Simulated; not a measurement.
**Single-point calculation, with input and output: CH₅FO₂Si**

- system: CH₅FO₂Si, SMILES OC[SiH](O)F
- method: RKS PBE0-D4/def2-TZVPP

The geometry comes from this level: PBE0-D4/def2-TZVP.

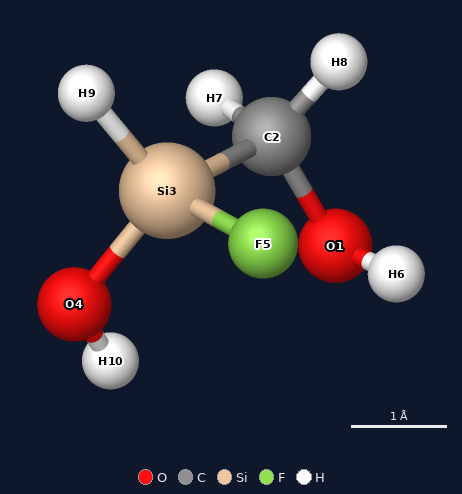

*The input geometry (ball-and-stick view, seen at a tilt; atoms are numbered from 1 in the order of the input).*

### Input
```yaml
crystal:
  periodic: [false, false, false]
  atoms:
    - {symbol: O, position_ang: [-1.076584, -0.939804, -0.902908]}
    - {symbol: C, position_ang: [-0.313203, -0.939167, 0.309221]}
    - {symbol: Si, position_ang: [0.551291, 0.718518, 0.446692]}
    - {symbol: O, position_ang: [1.404973, 1.004900, -0.911600]}
    - {symbol: F, position_ang: [-0.632804, 1.791387, 0.590057]}
    - {symbol: H, position_ang: [-1.814468, -0.334048, -0.790320]}
    - {symbol: H, position_ang: [0.418778, -1.745669, 0.212587]}
    - {symbol: H, position_ang: [-0.934503, -1.182556, 1.180363]}
    - {symbol: H, position_ang: [1.463385, 0.901550, 1.594179]}
    - {symbol: H, position_ang: [1.016433, 0.673689, -1.725372]}
basis:
  gaussian: {orbitals: def2-TZVPP}
hamiltonian: {xc: pbe0, dispersion: d4}
output: {orbitals: {seedname: orbitals}}
```

Run on 4 CPU threads, shared host.

Run as:
```bash
dft run in.yaml --threads 4 --pin off --events-out ev --progress --plain --max-ram 10444MiB
```

### Output
```
Functional definition: PBE0
  name "PBE0"
  cite "Adamo & Barone, J. Chem. Phys. 110, 6158 (1999) doi:10.1063/1.478522"
  cite "Perdew, Burke & Ernzerhof, Phys. Rev. Lett. 77, 3865 (1996) doi:10.1103/PhysRevLett.77.3865"
  parent pbe
  parameter a = 0.25
  parameter kappa = 0.804
  parameter beta = 0.06672455060314922
  exchange = (1 - a)*pbe_x(kappa = kappa, mu = beta*pi^2/3) + a*exact_x
  correlation = pbe_c(beta = beta)
1224 factors; their error is unknown
mean field evaluation 1: about -15793.6374 eV, gradient 7.3e1 eV
mean field evaluation 2: about -15784.1621 eV, gradient 1.0e2 eV
mean field evaluation 4: about -15802.2333 eV, gradient 4.0e0 eV
mean field evaluation 8: about -15802.2930 eV, gradient 3.8e-1 eV
mean field evaluation 16: about -15802.2931 eV, gradient 3.2e-5 eV
mean field -15802.29310336 eV, -580.7235603694 hartree, gradient 3.2e-5 eV, S^2 0.000000; 0 other end points of the search recorded, 0 dependent functions left out
reference -15802.29313235 eV, -580.7235614348 hartree; 25, 25 occupied and 211, 211 virtual orbitals, 1224 factors
Total energy: -15802.44856084 eV, -580.7292733266 hartree
```

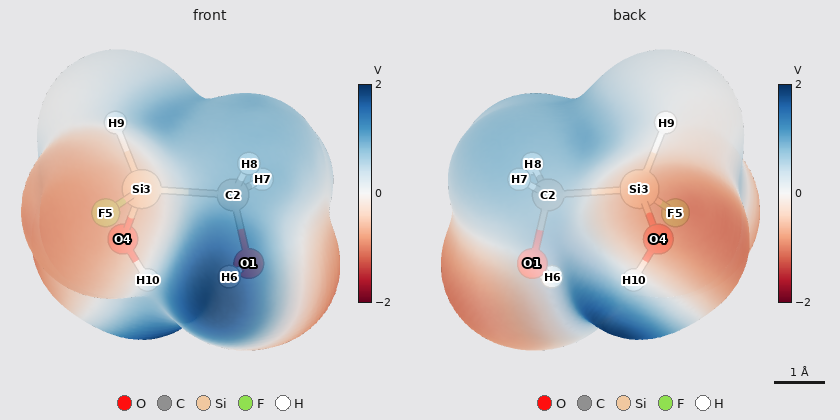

*The electrostatic potential painted on the density surface at 0.001 e/bohr³, seen at a tilt and from behind; red is negative and blue positive.*

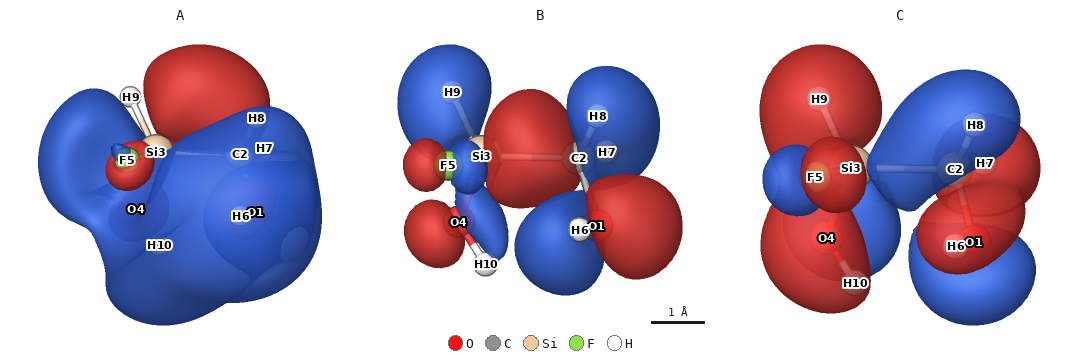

*Three frontier orbitals at ±0.06 Å⁻³ᐟ² (red and blue are the two phases).*

C is the HOMO−1 (−9.69 eV). Its weight (Hirshfeld) is mainly on O1 (25 %), O4 (25 %), C2 (15 %) and Si3 (10 %). B is the HOMO (−7.76 eV). It lies mainly on O1 (45 %), C2 (20 %) and Si3 (15 %); π-antibonding (π*) across O1–C2. A is the LUMO (0.28 eV). Its weight (Hirshfeld) is mainly on Si3 (25 %), H6 (20 %), O1 (15 %), H10 (10 %) and C2 (10 %). The HOMO–LUMO gap is 8.04 eV between the orbital energies.

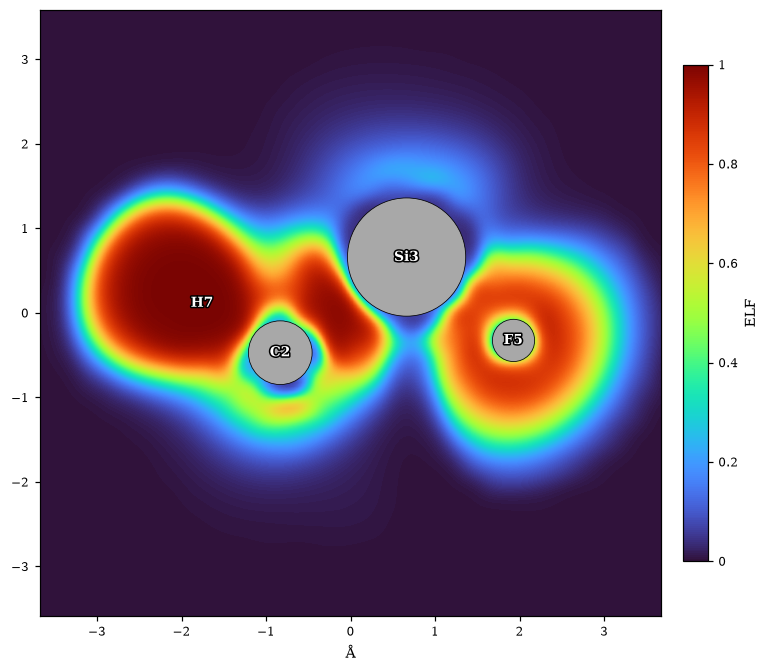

*Electron localisation function on the plane of atoms C2, Si3 and F5. Grey discs, where drawn, cover atomic cores.*

The plane passes through C, Si, F and H nuclei. Si–F (1.60 Å): the ELF peaks at about 0.85 between the atoms. C–H (1.09 Å): the ELF climbs to about 1 towards the hydrogen, as it does in any bond to H; a covalent bond by its length.

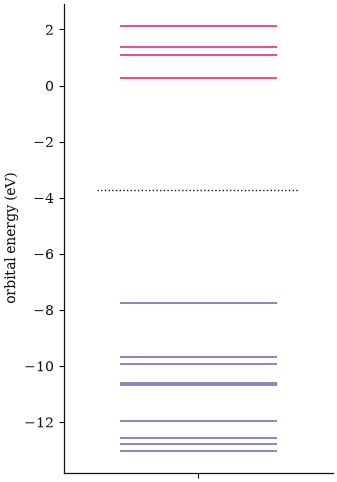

*Orbital energies near the frontier; the dotted line parts filled from empty levels, and levels within 0.02 eV of each other stand side by side.*

Highest filled −7.76 eV, lowest empty 0.28 eV, 8.04 eV apart.

### Key numbers

| quantity | value |
| --- | --- |
| outcome | converged |
| total energy | −15802.4486 eV |
| mean-field energy | −15802.2931 eV |
| dispersion energy | −0.1554 eV |
| SCF solution under orbital rotations | stable |
| HOMO | −7.76 eV |
| LUMO | 0.28 eV |
| wall time | 1.7 s (CPU time 5.9 s) |
| peak memory | 0.54 GiB |
